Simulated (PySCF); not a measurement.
# H2O2 (hydrogen peroxide) at SCS-MP2/def2-TZVPP

Aim: the energy change on altering one bond length of H2O2 (hydrogen peroxide) at SCS-MP2/def2-TZVPP, from 2 runs. Input form: a Python script.

Program for the calculation: PySCF 2.14.0.

3 further runs of the same task are left out: 3 set aside as unsound or not needed.

**What is known from experiment.**

Hydrogen peroxide is a twisted chain in which a single O–O bond joins two hydroxyl groups turned out of a common plane. In the gas the O–O bond is 1.4518 ± 0.0006 Å long and the O–H bond 0.962 ± 0.001 Å, with an H–O–O angle of 100.0 ± 0.1° and a dihedral angle of 113.7 ± 0.2° [2]. These are equilibrium parameters, fitted to the rotational constants of HOOH, HOOD and DOOD after coupled-cluster corrections for vibration [2]. They can be compared directly with a computed minimum, though they are not wholly independent of theory.

The measured rotational constants describe the vibrating molecule. For the ground state of HOOH, A, B and C are 301730.35, 26168.41 and 25158.11 MHz, and for DOOD 165084.51, 23328.73 and 22018.50 MHz, all quoted from earlier work [2]. Vibrational averaging places them below the constants of the static equilibrium structure, so a calculation at the minimum should give larger ones.

The two hydroxyl groups can also tunnel through the trans barrier between mirror-image forms, which splits the ground state. In HOOD, studied by submillimetre and far-infrared spectroscopy in a flowing gas of mixed isotopologues at room temperature, the splitting is 173461.54 ± 0.02 MHz [2], or roughly 6 cm⁻¹. The fit includes interaction between the two sublevels and gives each its own constants: A, B and C are 212836.71, 24848.38 and 23397.99 MHz in the lower, and 212665.34, 24812.97 and 23447.92 MHz in the upper, with fit uncertainties below 0.1 MHz [2]. A static calculation has no such splitting; it appears only when the torsional motion is solved on the potential. It also depends strongly on isotope, and in HOOH is roughly twice as large.

The infrared bands belong to H₂O₂ in ices and are doubtful as frequencies of the free molecule. After electron-irradiated water ice had been warmed to 170 K and most of the water had sublimed, the residue showed the asymmetric bend at 1389 cm⁻¹, the symmetric bend at 1454 cm⁻¹ and their combination at 2848 cm⁻¹ [3]. In the crystalline water ice at 12 K the combination band lay at 2851 ± 2 cm⁻¹ and was about 45 cm⁻¹ wide [3]. Hydrogen bonding stiffens the bends, the asymmetric one most, and so puts them well above their gas-phase positions. H₂¹⁸O₂, formed at 10 K in an ice grown from acetylene, ¹⁸O₂ and hydrogen atoms, absorbed at 832 and 1384 cm⁻¹ in reflection–absorption spectra [1]; the lower band is probably the O–O stretch.

Sources

[1] "Formation of complex molecules in translucent clouds: Acetaldehyde, vinyl alcohol, ketene, and ethanol via nonenergetic processing of C2H2 ice" (2020, arXiv:2002.06971)
[2] "Accidental Interaction in the Torsional Spectrum of Singly Deuterated Hydrogen Peroxide HOOD" (2021, arXiv:2105.09186)
[3] "Formation of Hydrogen, Oxygen, and Hydrogen Peroxide in Electron Irradiated Crystalline Water Ice" (2005, arXiv:astro-ph/0511548)

The runs below aren't set against these values.

### 1 The system as given

H2O2 has 4 atoms, charge 0, and is taken as a singlet. As SMILES, `OO`. The shape is that of a PBE0-D4/def2-TZVP optimisation.

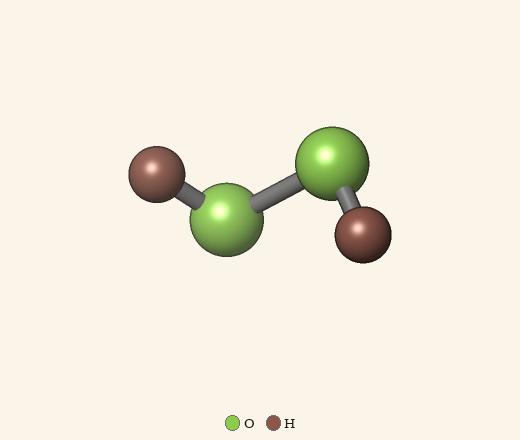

Viewed from a chosen angle; oxygen green, hydrogen brown.

### 2 The energy at SCS-MP2/def2-TZVPP

Input file input.py:

```python
from pyscf import gto, mp

system = gto.Mole()
system.atom = '''
O   -0.486800  -0.581100   0.030600
O    0.048300   0.728400   0.206900
H    0.186400  -1.117000   0.467400
H    0.252100   0.969800  -0.704900
'''
system.max_memory = 1860
system.spin = 0
system.charge = 0
system.basis = 'def2-tzvpp'
system.verbose = 4
system.build()

mf = system.RHF()
mf.conv_tol = 1e-10
mf.kernel()
if not mf.converged:
    mf = mf.newton().run(mf.mo_coeff, mf.mo_occ)

pt = mp.MP2(mf, frozen=2).run()
e_tot = mf.e_tot + 1.2 * pt.e_corr_os + pt.e_corr_ss / 3
print(f'total energy: {e_tot:.8f} hartree')
```

Launch:

```
$ OMP_NUM_THREADS=1 python input.py
```

The program printed:

```text
PySCF version 2.14.0

[INPUT] num. atoms = 4
[INPUT] num. electrons = 18
[INPUT] charge = 0
[INPUT] spin (= nelec alpha-beta = 2S) = 0
[INPUT] symmetry False subgroup None
[INPUT] Mole.unit = angstrom
[INPUT] Symbol           X                Y                Z      unit          X                Y                Z       unit  Magmom
[INPUT]  1 O     -0.486800000000  -0.581100000000   0.030600000000 AA   -0.919918677438  -1.098119850985   0.057825619412 Bohr   0.0
[INPUT]  2 O      0.048300000000   0.728400000000   0.206900000000 AA    0.091273771816   1.376476509133   0.390984335173 Bohr   0.0
[INPUT]  3 H      0.186400000000  -1.117000000000   0.467400000000 AA    0.352244949619  -2.110824081139   0.883257990622 Bohr   0.0
[INPUT]  4 H      0.252100000000   0.969800000000  -0.704900000000 AA    0.476399956003   1.832656395603  -1.332067945206 Bohr   0.0

[... 48 lines left out ...]
converged SCF energy = -150.845750503168
[... 1 line left out ...]
******** <class 'pyscf.mp.mp2.RMP2'> ********
nocc = 7, nmo = 88
frozen orbitals 2
E(RMP2) = -151.338691243583  E_corr = -0.492940740415132
E(SCS-RMP2) = -151.331178921335  E_corr = -0.48542841816642
E_corr(same-spin) = -0.122423619613544
E_corr(oppo-spin) = -0.370517120801588
total energy: -151.33117892 hartree
```

It took 1.4 s on 1 thread of Arm Neoverse V2, shared host; peak memory 0.22 GiB.

### 3 The distorted shape

Input file run.py:

```python
from pyscf import gto, mp

mol = gto.M(
    atom=[
    ('O', (-1.025388, -0.152357, -0.318858)),
    ('O', (-0.490288, 1.157143, -0.142558)),
    ('H', (0.186400, -1.117000, 0.467400)),
    ('H', (-0.286488, 1.398543, -1.054358)),
],
    verbose=4,
    basis='def2-tzvpp',
    max_memory=1860,
)

calc0 = mol.RHF()
calc0.conv_tol = 1e-10
calc0.kernel()
if not calc0.converged:
    calc0 = calc0.newton().run(calc0.mo_coeff, calc0.mo_occ)

pt = mp.MP2(calc0, frozen=2).run()
etot = calc0.e_tot + 1.2 * pt.e_corr_os + pt.e_corr_ss / 3
print('E(%s) = %.9f' % ('SCS-MP2', etot))
```

Launch:

```
$ OMP_NUM_THREADS=1 python run.py
```

The program printed:

```text
PySCF version 2.14.0

[INPUT] num. atoms = 4
[INPUT] num. electrons = 18
[INPUT] charge = 0
[INPUT] spin (= nelec alpha-beta = 2S) = 0
[INPUT] symmetry False subgroup None
[INPUT] Mole.unit = angstrom
[INPUT] Symbol           X                Y                Z      unit          X                Y                Z       unit  Magmom
[INPUT]  1 O     -1.025388000000  -0.152357000000  -0.318858000000 AA   -1.937702491416  -0.287913003160  -0.602554292627 Bohr   0.0
[INPUT]  2 O     -0.490288000000   1.157143000000  -0.142558000000 AA   -0.926510042161   2.186683356958  -0.269395576866 Bohr   0.0
[INPUT]  3 H      0.186400000000  -1.117000000000   0.467400000000 AA    0.352244949619  -2.110824081139   0.883257990622 Bohr   0.0
[INPUT]  4 H     -0.286488000000   1.398543000000  -1.054358000000 AA   -0.541383857974   2.642863243428  -1.992447857244 Bohr   0.0

[... 54 lines left out ...]
converged SCF energy = -150.671673151195
[... 1 line left out ...]
******** <class 'pyscf.mp.mp2.RMP2'> ********
nocc = 7, nmo = 88
frozen orbitals 2
E(RMP2) = -151.206336876191  E_corr = -0.534663724996303
E(SCS-RMP2) = -151.200802602999  E_corr = -0.529129451803822
E_corr(same-spin) = -0.129769636375087
E_corr(oppo-spin) = -0.404894088621216
E(SCS-MP2) = -151.200802603
```

It took 1.5 s on 1 thread of Arm Neoverse V2, shared host; peak memory 0.22 GiB.

### 4 Outcome

At SCS-MP2/def2-TZVPP, 2 core orbitals frozen:

| quantity | value |
| --- | --- |
| first shape: total energy | -151.33118 Eh |
| first shape: dipole moment (Hartree–Fock density) | 1.90 D |
| first shape: HOMO energy (Hartree–Fock orbitals) | -13.10 eV |
| first shape: LUMO energy (Hartree–Fock orbitals) | 3.62 eV |
| first shape: HOMO–LUMO gap (Hartree–Fock orbitals) | 16.72 eV |
| first shape: correlation energy (2 core orbitals frozen) | -485.4 mEh |
| distorted shape: total energy | -151.20080 Eh |
| distorted shape: dipole moment (Hartree–Fock density) | 2.09 D |
| distorted shape: HOMO energy (Hartree–Fock orbitals) | -11.49 eV |
| distorted shape: LUMO energy (Hartree–Fock orbitals) | -0.09 eV |
| distorted shape: HOMO–LUMO gap (Hartree–Fock orbitals) | 11.40 eV |
| distorted shape: correlation energy (2 core orbitals frozen) | -529.1 mEh |
| energy change with the O1–H3 bond stretched from 0.965 to 1.737 Å | 3.548 eV |

**Reading.** With the O1–H3 bond stretched from 0.965 to 1.737 Å the energy rises by 3.55 eV (342 kJ/mol). The first shape isn't relaxed at this level, so the change isn't measured from a minimum. A restricted reference can't describe the breaking bond well at this length. Mulliken charges (first shape) of the mean-field density run from -0.25 on O1 to +0.25 on H3; they depend strongly on the basis. Mulliken charges (distorted shape) of the mean-field density run from -0.27 on O1 to +0.25 on H4.
